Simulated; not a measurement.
# Charge state +1 of H_O in MgO (Fm-3m), part 2 of 2

Wanted: the geometry of H_O at charge +1 in MgO (Fm-3m), and the states that it brings. We take a cell of 32 host atoms with 1 O taken out and 1 H put in.

Plane-wave PAW DFT, PBEsol; relaxation and single points of a defect supercell at fixed charge in a uniform background.

So far: Set-up; Geometry, PBEsol.

## Step 3: Levels and charges at this geometry

Level of this step: plane-wave PAW DFT, PBEsol; single point of a charged defect supercell on the structure relaxed with PBEsol.

This run also reports how far each state near the gap is spread.

The input, qp1.point/input.yaml:

```yaml
crystal:
  checkpoint: "../qp1.relax_smeared.run"
  host: checkpoint
total_charge: 1
basis:
  ecutwfc: 420
  xc_grid: 2
hamiltonian:
  xc: pbesol
kpoints:
  mp_grid: { grid: [1, 1, 1] }
scf:
  occupations: { method: fermi_dirac, width: 0.01 }
  max_iter: 80
output:
  forces: true
  eigenvalues: true
  charged_corrections:
    epsilon: 3.25
    static_epsilon: 10.37
    defect_position: [0.5, 0.5, 0.5]
  eigenstates: { localisation: true }
  populations: true
  band_densities: [{ bands: [v1, v1] }, { bands: [c1, c1] }]
  write_density: true
  write_potential: true
  volumetric_format: npy
checkpoint:
  read: "../qp1.relax_smeared.run"
  write: "../qp1.point.run"
  compress: false
  write_wavefunctions: false
  write_every: 100000
```

Started as:

```bash
$ dft run input.yaml --threads 4 --pin off --max-ram 7536MiB --backend cpu --events-out ev --progress --plain --runs-dir out
```

Numbers of over 12 decimals in the logs are rounded to 6 here.

The log of the run:

```text
[...]
Warning: at least one further symmetry operation maps every atom of the structure, as the run holds it, onto an atom to within 1.10e-5 (fractional), and is not used: to satisfy it, and what else the atoms miss by up to 2.00e-5, twice [...]
crystal.checkpoint: the structure is that of <dir>, a `relax` run, at its step 5: its result, under pbesol at a charge of 1 e; 32 atoms read, 0 with a starting moment; crystal.structure_sha256 for this input is
[...]
Crystal: 32 atoms, lattice volume = 299.411 Å³
Basis set: ecut = 420 eV, 5895 PW (Γ), exchange–correlation on 100×100×100 points (8 copies of the dense FFT grid, shifted against one another)
Bands: 157, of which v1, the nominal top of the filled ones, is band 125 counted from 1 (124 counted from 0)
Symmetry: 1 space group operations
[...]
k-points: 1
[...]
SCF iter   1: F=—  HF=-39076.532290 eV  |F-HF|=—  |Δ(HF+E_count)|=         —  Δρ=1.85e-6  dr2=7.48e-9  ethr=9.45e-12  ⟨swp⟩=3.0  Hψ=386  notcnv=0
[...]
SCF iter   2: F=-39076.532290 eV  HF=-39076.532290 eV  |F-HF|=4.15e-10  |Δ(HF+E_count)|=  4.44e-10  Δρ=9.66e-7  dr2=2.21e-9  ethr=2.99e-12  ⟨swp⟩=6.0  Hψ=721  notcnv=0
SCF 1 converged in 2 iterations: F = -39076.532290 eV  dr2 = 2.21e-9
[...]
SCF converged after 2 iterations
Free energy (F): -39076.532290 eV
[...]
Internal energy: -39076.532290 eV  (E = F + TS)
E sigma→0 (E₀):  -39076.532290 eV
Fermi energy:    10.317835 eV
[...]
--- Forces (eV/Å), atoms counted from 1 ---
  atom   1  Mg     0.00003667     0.00004302     0.00000625
  atom   2  Mg     0.00004095     0.00028610     0.00016459
  [... 3 atoms left out ...]
  atom   6  Mg     0.00003580     0.00024789    -0.00054178
  atom   7  Mg     0.00009761    -0.00049428     0.00014084
  [... 2 atoms left out ...]
  atom  10  Mg    -0.00023447    -0.00006918     0.00029534
  [... 1 atom left out ...]
  atom  12  Mg     0.00058998    -0.00002450    -0.00017900
  [... 2 atoms left out ...]
  atom  15  Mg    -0.00008441     0.00070719     0.00030824
  atom  16  Mg     0.00015318     0.00003362     0.00074152
  [... 3 atoms left out ...]
  atom  20  O     -0.00009852     0.00017665     0.00018626
  [... 6 atoms left out ...]
  atom  27  H      0.00011438    -0.00002802    -0.00004526
  [... 2 atoms left out ...]
  atom  30  O     -0.00061657     0.00026640    -0.00020784
  atom  31  O     -0.00045070    -0.00014259     0.00050574
  [... 1 atom left out ...]
  max |Σ_I F_I| component: 2.36e-5 eV/Å
--- Charged-cell corrections in eV (Makov–Payne, q = +1.000 e, ε = 3.250 of the electrons, 10.370 with the ions) ---
[...]
E_corr1          = +0.956494  (monopole, q²α_M/2εL)
  F Makov-Payne    = n/a  (the rows are of the electrons' constant alone; dft place-levels tells what screens the charge)
[...]
--- Band table (eV) ---
[...]
--- Löwdin populations: 32 sites ---
  site symbol       q [e]
     0     Mg      8.4663
     1     Mg      8.4696
  [... 3 atoms left out ...]
     5     Mg      8.4854
     6     Mg      8.4854
  [... 2 atoms left out ...]
     9     Mg      8.4854
  [... 1 atom left out ...]
    11     Mg      8.4854
  [... 2 atoms left out ...]
    14     Mg      8.4854
    15     Mg      8.4854
  [... 3 atoms left out ...]
    19      O      7.3608
  [... 6 atoms left out ...]
    26      H      1.5866
  [... 2 atoms left out ...]
    29      O      7.3608
    30      O      7.3608
  [... 1 atom left out ...]
  spilling = 0.009429 (of n_electrons = 250.000000)
--- Band densities, each state counted as filled ---
  window                                       electrons  max residual (eV)  cut levels
  bands: [v1, v1]                               2.000000             1.6e-9           1
  bands: [c1, c1]                               2.000000             1.2e-5           0
```

Wall time 0.65 s (4 threads of Intel Xeon 6975P-C (Granite Rapids), shared host); peak memory 0.55 GiB.

States next to the filling edge at the first k-point, on the run's own zero (eigenstates.tsv). The participation number counts the atoms that a state is spread over, of 32; bands count from 0.

| spin | band | energy (eV) | occupation | participation | largest share on | share |
| --- | --- | --- | --- | --- | --- | --- |
| both | 119 | 7.260 | 2.00 | 7.2 | O18 | 0.19 |
| both | 120 | 7.260 | 2.00 | 8.2 | O21 | 0.17 |
| both | 121 | 7.260 | 2.00 | 7.6 | O26 | 0.23 |
| both | 122 | 7.706 | 2.00 | 16.3 | O18 | 0.08 |
| both | 123 | 7.706 | 2.00 | 16.1 | O18 | 0.08 |
| both | 124 | 7.706 | 2.00 | 16.1 | O26 | 0.08 |
| both | 125 | 12.919 | 0.00 | 31.5 | H27 | 0.04 |
| both | 126 | 14.424 | 0.00 | 8.6 | H27 | 0.28 |
| both | 127 | 14.424 | 0.00 | 8.6 | H27 | 0.28 |
| both | 128 | 14.424 | 0.00 | 8.2 | H27 | 0.28 |
| both | 129 | 16.788 | 0.00 | 31.3 | O25 | 0.04 |

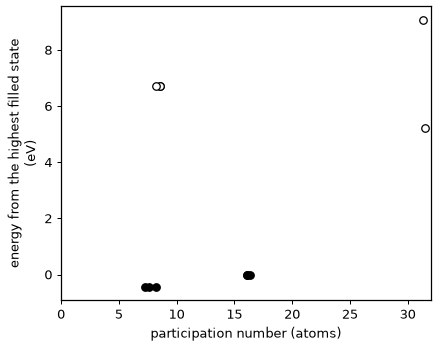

States next to the filling edge at the first k-point: energy against spread. Filled marks are occupied, open marks empty.

Under PBEsol at the zone centre alone, the highest filled state is spread over 16 of 32 atoms, and the lowest empty one, 5.21 eV above it, is spread over 31 of 32 atoms.

Löwdin populations of the atoms near the centre, and their excess over far atoms of the same element, which can also hold differences between inequivalent host sites (the log counts sites from 0):

| atom | distance from the centre (Å) | electrons | excess |
| --- | --- | --- | --- |
| H27 | 0.01 | 1.587 | - |
| Mg10 | 2.18 | 8.485 | 0.017 |
| Mg16 | 2.18 | 8.485 | 0.017 |
| Mg15 | 2.18 | 8.485 | 0.017 |
| Mg7 | 2.20 | 8.485 | 0.017 |
| Mg6 | 2.20 | 8.485 | 0.017 |
| Mg12 | 2.20 | 8.485 | 0.017 |
| O31 | 2.94 | 7.361 | -0.008 |

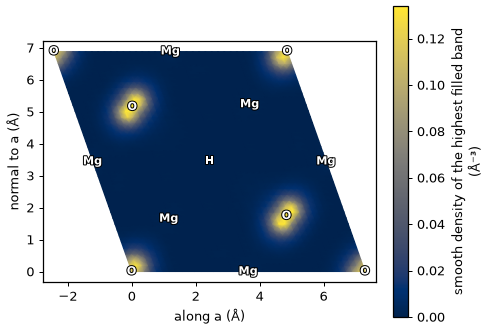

Smooth density of the highest filled band in the ac plane at fractional y = 0.500, through the centre, with atoms of Mg and O and H within 0.45 Å of it.

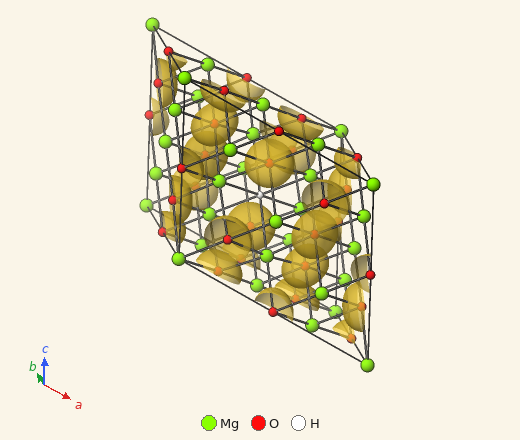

Surface of smooth density of the highest filled band = 0.016 Å⁻³, which holds about 70 % of the integral of its size.

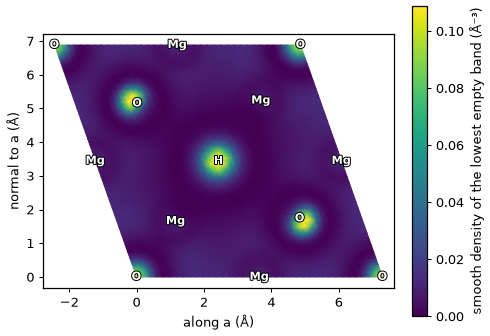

Smooth density of the lowest empty band in the ac plane at fractional y = 0.500, through the centre, with atoms of Mg and O and H within 0.45 Å of it.

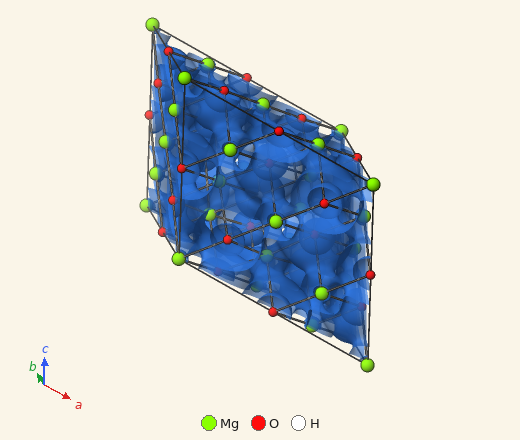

Surface of smooth density of the lowest empty band = 0.0069 Å⁻³, which holds about 70 % of the integral of its size.

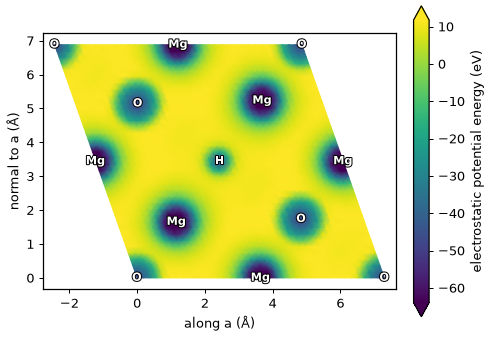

Electrostatic potential energy in the ac plane at fractional y = 0.500, through the centre, with atoms of Mg and O and H within 0.45 Å of it. With pseudopotentials it is smooth inside the atoms' cores, unlike the true potential.

From the caveats of place-levels on the PBEsol run of this state at the zone centre alone, each cut to its opening words:

- charge +1: it parts from the run at its places by a charge that spreads by about 2.3 Å along one vector (1 Å or more is wide), by its potential at epsilon 3.25, taken for [...]
- charge +1: its only k-point is the zone centre, where a defect's energies can be off by tenths of an eV or more
- charge +1: its alignment with the host at atomic sites is doubtful: the mean over the far sites moves by +0.2691 eV from their farther parts to their nearer, more than [...]

## Step 4: Results

* charge: +1
* total moment: none, the run has no spin polarisation
* energy gained in the first finished relaxation of this state as set up: 1.29 eV, from the randomly displaced start
* largest displacement from the ideal sites: 0.08 Å
* neighbours of H27: Mg 2.19, Mg 2.19, Mg 2.19, Mg 2.19, Mg 2.19, Mg 2.19 Å
* move of H27 off its site: 0.00 Å
* highest filled state at the first k-point: spread over 16 of 32 atoms
* lowest empty state at the first k-point: 5.21 eV above it, spread over 31 of 32 atoms

**Reading.** At charge +1 the cell relaxes by 1.29 eV from its start (a figure that depends in part on that start) in its first finished relaxation; after the last one (PBEsol) atoms stand up to 0.08 Å from the ideal sites; at the first k-point the highest filled state is spread over 16 of 32 atoms and the lowest empty one lies 5.21 eV above it. place-levels (PBEsol) holds charge +1 at 0 μB. The energy fell by 1.287 eV from the randomly displaced start; against the sites as typed, Mg10 ends farthest off, by 0.08 Å, once the mean shift is taken out. Against a neutral run at the same places, place-levels reads the difference in charge as wide (2.32 Å where it is widest against the cell, wide from 1.03 Å); the carrier so read can be that of either run. Limits: sampling at the zone centre alone can move energies of charged and open-shell states by tenths of an eV or more in cells of this size; the images are only 7.3 Å apart; PBEsol makes the gap too small and tends to spread out bound carriers.

[Logs are printed without paths, hosts, clocks, repeated set-up lines and the standing remarks that a program may print on its own settings, such as how far it seeks lower states.]

[Hosts, paths, dates, database ids (printed as entryN), source tags and the programs' standing remarks are cut or masked in the printed files.]

[A defect's name tells the site on which it was built; relaxed atoms can leave that site.]

[For some hosts the program warned that the k-mesh of the response run may be too coarse for force constants and the static dielectric constant; such warnings are not shown here.]
